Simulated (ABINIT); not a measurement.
# Optical-spectrum calculation, with input and output: Ti (part 1 of 2)

System: Ti (P6/mmm, 3 atoms in the cell).
Method: Kohn-Sham DFT of a periodic cell, LDA, PseudoDojo NC SR LDA v0.4.1 standard, no spin polarisation (ABINIT 10.8.3).

The structure derives from a Materials Project entry.

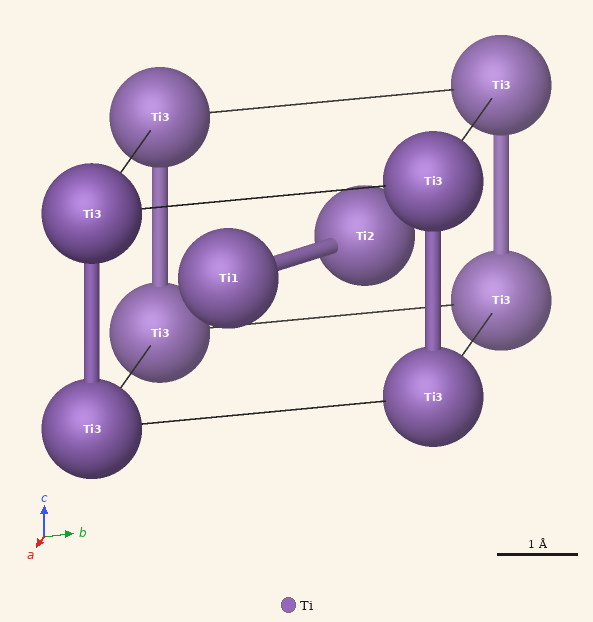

**Figure 1.** The input geometry (ball-and-stick view of the cell of the calculation, seen slightly off an axis; atoms are numbered from 1 in the order of the input). An atom can appear more than once, as a periodic image.

### Input
```
# Datasets
ndtset 3

# Pseudopotentials
pp_dirpath "./"
pseudos "Ti.upf"

# Structure
acell 8.6310875383 8.6310875383 5.3408276316
rprim
     1.0000000000     0.0000000000     0.0000000000
    -0.5000000000     0.8660254038     0.0000000000
     0.0000000000     0.0000000000     1.0000000000
ntypat 1
znucl 22
natom 3
typat 1 1 1
xred
            2/3            1/3            1/2
            1/3            2/3            1/2
            0.0            0.0            0.0

# Plane-wave basis
ecut 35.0

# k points
ngkpt 12 12 16
nshiftk 1
shiftk 0.0 0.0 0.5
istwfk *1

# Exchange and correlation
ixc 7

# Bands and occupations
occopt 3
tsmear 0.00499791

# SCF cycle
nstep 80

# Output
iomode 3
prteig 0
prtebands 0

# Dataset 1: ground state
nband1 22
tolvrs1 1.0e-12
prtden1 1
prtwf1 0
kptopt1 1

# Dataset 2: empty bands at fixed density
iscf2 -3
getden2 1
nband2 30
nbdbuf2 4
tolwfr2 1.0e-12
nstep2 120
prtden2 0
kptopt2 1

# Dataset 3: wave functions and velocity matrix elements in the full zone
optdriver3 8
wfk_task3 "wfk_optics_fullbz"
getwfk3 2
nband3 26
kptopt3 1
prtevk3 1
inclvkb3 2
```

### File optic.abi
```
&FILES
 ddkfile_1 = 'runo_DS3_1_EVK.nc',
 ddkfile_2 = 'runo_DS3_2_EVK.nc',
 ddkfile_3 = 'runo_DS3_3_EVK.nc',
 wfkfile = 'runo_DS3_WFK.nc'
/
&PARAMETERS
 broadening = 0.003675,
 domega = 0.002,
 maxomega = 0.8,
 scissor = 0.000000,
 tolerance = 0.002
/
&COMPUTATIONS
 num_lin_comp = 2,
 lin_comp = 11,33,
 num_nonlin_comp = 0
/
```

Command:
```bash
mpirun --bind-to none -np 4 abinit run.abi > log 2>&1
optic optic.abi > optic.log 2>&1
```

### Output
```
.Version 10.8.3 of ABINIT
 DATASET    1 : space group P6/m m m (#191); Bravais hP (primitive hexag.)
================================================================================
 Values of the parameters that define the memory need for DATASET  1.
     intxc =       0    ionmov =       0      iscf =       7    lmnmax =       6
     lnmax =       6     mgfft =      48  mpssoang =       3    mqgrid =    3001
     natom =       3  nloc_mem =       1    nspden =       1   nspinor =       1
    nsppol =       1      nsym =      24    n1xccc =    2501    ntypat =       1
    occopt =       3   xclevel =       1
       mpw =        3434          nfft =       69120          nkpt =         152
================================================================================
================================================================================

 DATASET    2 : space group P6/m m m (#191); Bravais hP (primitive hexag.)
================================================================================
 Values of the parameters that define the memory need for DATASET  2.
     intxc =       0    ionmov =       0      iscf =      -3    lmnmax =       6
     lnmax =       6     mgfft =      48  mpssoang =       3    mqgrid =    3001
     natom =       3  nloc_mem =       1    nspden =       1   nspinor =       1
    nsppol =       1      nsym =      24    n1xccc =    2501    ntypat =       1
    occopt =       3   xclevel =       1
       mpw =        3434          nfft =       69120          nkpt =         152
================================================================================
================================================================================

 DATASET    3 : space group P6/m m m (#191); Bravais hP (primitive hexag.)
================================================================================
 Values of the parameters that define the memory need for DATASET  3.
     intxc =       0    ionmov =       0      iscf =       7    lmnmax =       6
     lnmax =       6     mgfft =      48  mpssoang =       3    mqgrid =    3001
     natom =       3  nloc_mem =       1    nspden =       1   nspinor =       1
    nsppol =       1      nsym =      24    n1xccc =    2501    ntypat =       1
    occopt =       3   xclevel =       1
       mpw =        3434          nfft =       69120          nkpt =         152
================================================================================
================================================================================

--------------------------------------------------------------------------------
------------- Echo of variables that govern the present computation ------------
--------------------------------------------------------------------------------
 -outvars: echo values of preprocessed input variables --------
            acell      8.6310875383E+00  8.6310875383E+00  5.3408276316E+00 Bohr
              amu      4.78800000E+01
             ecut      3.50000000E+01 Hartree
           getden1          0
           getden2          1
           getden3          0
           getwfk1          0
           getwfk2          0
           getwfk3          2
             iscf1          7
             iscf2         -3
             iscf3          7
              ixc           7
           jdtset        1    2    3
                       outvar_i_n : Printing only first  50 k-points.
         kptrlatt       12    0    0      0   12    0      0    0   16
          kptrlen      8.54532421E+01
            natom           3
            nband1         22
            nband2         30
            nband3         26
           nbdbuf1          0
           nbdbuf2          4
           nbdbuf3          0
           ndtset           3
            ngfft          48      48      30
             nkpt         152
            nstep1         80
            nstep2        120
            nstep3         80
             nsym          24
           ntypat           1
                       prtocc : prtvol=0, do not print more k-points.
                       prtocc : prtvol=0, do not print more k-points.
                       prtocc : prtvol=0, do not print more k-points.
           occopt           3
        optdriver1          0
        optdriver2          0
        optdriver3          8
           prtden1          1
           prtden2          0
           prtden3          1
        prtebands           0
           prteig           0
           prtevk1          0
           prtevk2          0
           prtevk3          1
            prtwf1          0
            prtwf2          1
            prtwf3          1
            rprim      1.0000000000E+00  0.0000000000E+00  0.0000000000E+00
                      -5.0000000000E-01  8.6602540380E-01  0.0000000000E+00
                       0.0000000000E+00  0.0000000000E+00  1.0000000000E+00
           shiftk      0.00000000E+00  0.00000000E+00  5.00000000E-01
          spgroup         191
           tolvrs1     1.00000000E-12
           tolvrs2     0.00000000E+00
           tolvrs3     0.00000000E+00
           tolwfr1     0.00000000E+00
           tolwfr2     1.00000000E-12
           tolwfr3     0.00000000E+00
           tsmear      4.99791000E-03 Hartree
            typat      1  1  1
         wfk_task1          0
         wfk_task2          0
         wfk_task3          7
                       outvars : Printing only first  50 k-points.
           xangst      2.2836874137E+00  1.3184875431E+00  1.4131221340E+00
                      -6.1794484923E-18  2.6369750862E+00  1.4131221340E+00
                       0.0000000000E+00  0.0000000000E+00  0.0000000000E+00
            xcart      4.3155437691E+00  2.4915803569E+00  2.6704138158E+00
                      -1.1677465260E-17  4.9831607137E+00  2.6704138158E+00
                       0.0000000000E+00  0.0000000000E+00  0.0000000000E+00
             xred      6.6666666667E-01  3.3333333333E-01  5.0000000000E-01
                       3.3333333333E-01  6.6666666667E-01  5.0000000000E-01
                       0.0000000000E+00  0.0000000000E+00  0.0000000000E+00
            znucl       22.00000

================================================================================

 chkinp: Checking input parameters for consistency, jdtset=   1.

 chkinp: Checking input parameters for consistency, jdtset=   2.

 chkinp: Checking input parameters for consistency, jdtset=   3.

================================================================================
== DATASET  1 ==================================================================

--- !DatasetInfo
iteration_state: {dtset: 1, }
dimensions: {natom: 3, nkpt: 152, mband: 22, nsppol: 1, nspinor: 1, nspden: 1, mpw: 3434, }
cutoff_energies: {ecut:  35.0, pawecutdg:  -1.0, }
electrons: {nelect:   3.60000000E+01, charge:   0.00000000E+00, occopt:   3.00000000E+00, tsmear:   4.99791000E-03, }
meta: {optdriver: 0, ionmov: 0, optcell: 0, iscf: 7, paral_kgb: 0, }
...

 Exchange-correlation functional for the present dataset will be:
  LDA: Perdew-Wang 92 LSD fit to Ceperley-Alder data - ixc=7
  J.P.Perdew and Y.Wang, PRB 45, 13244 (1992)

 Real(R)+Recip(G) space primitive vectors, cartesian coordinates (Bohr,Bohr^-1):
 R(1)=  8.6310875  0.0000000  0.0000000  G(1)=  0.1158603  0.0668919  0.0000000
 R(2)= -4.3155438  7.4747411  0.0000000  G(2)=  0.0000000  0.1337839  0.0000000
 R(3)=  0.0000000  0.0000000  5.3408276  G(3)=  0.0000000  0.0000000  0.1872369
 Unit cell volume ucvol=  3.4456427E+02 bohr^3
 Angles (23,13,12)=  9.00000000E+01  9.00000000E+01  1.20000000E+02 degrees

 getcut: wavevector=  0.0000  0.0000  0.0000  ngfft=  48  48  30
         ecut(hartree)=     35.000   => boxcut(ratio)=   2.08822

--- Pseudopotential description ------------------------------------------------
- pspini: atom type   1  psp file is ./Ti.upf
  22.00000  12.00000  180309                  znucl, zion, pspdat
12 -1012 2 -1 1568                            pspcod,pspxc,lmax,lloc,mmax
     nproj     2     2     2

   1.60311227E+03                                ecore*ucvol(ha*bohr**3)
--------------------------------------------------------------------------------

================================================================================

--- !BeginCycle
iteration_state: {dtset: 1, }
solver: {iscf: 7, nstep: 80, nline: 4, wfoptalg: 0, }
tolerances: {tolvrs: 1.00E-12, }
...

     iter   Etot(hartree)      deltaE(h)  residm     vres2
 ETOT  1  -177.86059889434    -1.779E+02 1.714E-01 1.363E+02
 ETOT  2  -177.83872301920     2.188E-02 2.275E-02 1.056E+03
 ETOT  3  -177.85760872148    -1.889E-02 2.733E-02 1.062E+03
 ETOT  4  -178.02660110585    -1.690E-01 9.819E-03 6.380E+01
 ETOT  5  -178.03802905466    -1.143E-02 6.936E-03 4.691E+00
 ETOT  6  -178.03881471976    -7.857E-04 4.140E-03 1.429E+00
 ETOT  7  -178.03913059696    -3.159E-04 3.205E-03 1.358E-04
 ETOT  8  -178.03916391521    -3.332E-05 1.719E-03 6.374E-04
 ETOT  9  -178.03917993470    -1.602E-05 3.145E-03 7.073E-05
 ETOT 10  -178.03918777798    -7.843E-06 1.366E-03 3.575E-04
 ETOT 11  -178.03919206469    -4.287E-06 2.188E-03 1.981E-05
 ETOT 12  -178.03919438990    -2.325E-06 9.686E-04 7.705E-06
 ETOT 13  -178.03919573115    -1.341E-06 1.810E-03 1.161E-06
 ETOT 14  -178.03919651694    -7.858E-07 6.361E-04 2.236E-05
 ETOT 15  -178.03919700286    -4.859E-07 1.463E-03 2.298E-05
 ETOT 16  -178.03919730678    -3.039E-07 5.779E-04 3.493E-05
 ETOT 17  -178.03919751182    -2.050E-07 1.046E-03 1.898E-05
 ETOT 18  -178.03919764826    -1.364E-07 4.398E-04 2.076E-05
 ETOT 19  -178.03919774694    -9.867E-08 6.777E-04 3.465E-06
 ETOT 20  -178.03919781565    -6.872E-08 2.926E-04 2.615E-06
 ETOT 21  -178.03919786589    -5.024E-08 4.175E-04 3.772E-06
 ETOT 22  -178.03919790001    -3.411E-08 1.966E-04 2.131E-05
 ETOT 23  -178.03919793064    -3.063E-08 2.512E-04 3.461E-06
 ETOT 24  -178.03919795117    -2.054E-08 1.835E-04 3.553E-06
 ETOT 25  -178.03919796498    -1.381E-08 1.971E-04 1.139E-05
 ETOT 26  -178.03919797986    -1.488E-08 1.638E-04 2.588E-07
 ETOT 27  -178.03919798928    -9.420E-09 1.745E-04 2.058E-07
 ETOT 28  -178.03919799660    -7.326E-09 1.403E-04 2.315E-07
 ETOT 29  -178.03919800240    -5.795E-09 1.483E-04 2.379E-07
 ETOT 30  -178.03919800707    -4.670E-09 1.160E-04 1.080E-07
 ETOT 31  -178.03919801085    -3.779E-09 1.215E-04 2.353E-08
 ETOT 32  -178.03919801394    -3.095E-09 9.314E-05 8.030E-11
 ETOT 33  -178.03919801650    -2.562E-09 9.667E-05 1.763E-10
 ETOT 34  -178.03919801866    -2.151E-09 7.305E-05 1.206E-10
 ETOT 35  -178.03919802048    -1.823E-09 7.512E-05 1.956E-10
 ETOT 36  -178.03919802203    -1.552E-09 5.856E-05 1.105E-10
 ETOT 37  -178.03919802337    -1.344E-09 5.968E-05 2.213E-10
 ETOT 38  -178.03919802453    -1.158E-09 5.472E-05 1.330E-10
 ETOT 39  -178.03919802555    -1.019E-09 5.070E-05 1.738E-10
 ETOT 40  -178.03919802644    -8.837E-10 5.027E-05 3.884E-10
 ETOT 41  -178.03919802722    -7.813E-10 4.278E-05 9.182E-11
 ETOT 42  -178.03919802791    -6.920E-10 4.544E-05 8.022E-11
 ETOT 43  -178.03919802853    -6.164E-10 3.670E-05 4.707E-11
 ETOT 44  -178.03919802907    -5.476E-10 4.048E-05 5.542E-11
 ETOT 45  -178.03919802956    -4.918E-10 3.369E-05 7.276E-11
 ETOT 46  -178.03919802999    -4.275E-10 3.558E-05 7.339E-11
 ETOT 47  -178.03919803039    -3.935E-10 3.074E-05 1.324E-10
 ETOT 48  -178.03919803074    -3.541E-10 3.091E-05 5.283E-11
 ETOT 49  -178.03919803106    -3.196E-10 3.133E-05 5.137E-11
 ETOT 50  -178.03919803135    -2.894E-10 2.658E-05 9.137E-12
 ETOT 51  -178.03919803160    -2.553E-10 3.189E-05 2.140E-12
 ETOT 52  -178.03919803184    -2.409E-10 2.266E-05 1.731E-12
 ETOT 53  -178.03919803206    -2.128E-10 3.239E-05 1.778E-12
 ETOT 54  -178.03919803226    -1.986E-10 1.918E-05 6.731E-13

 At SCF step   54       vres2   =  6.73E-13 < tolvrs=  1.00E-12 =>converged.

 Cartesian components of stress tensor (hartree/bohr^3)
  sigma(1 1)=  2.95090448E-04  sigma(3 2)=  0.00000000E+00
  sigma(2 2)=  2.95090447E-04  sigma(3 1)=  0.00000000E+00
  sigma(3 3)=  2.91137980E-04  sigma(2 1)=  0.00000000E+00
```
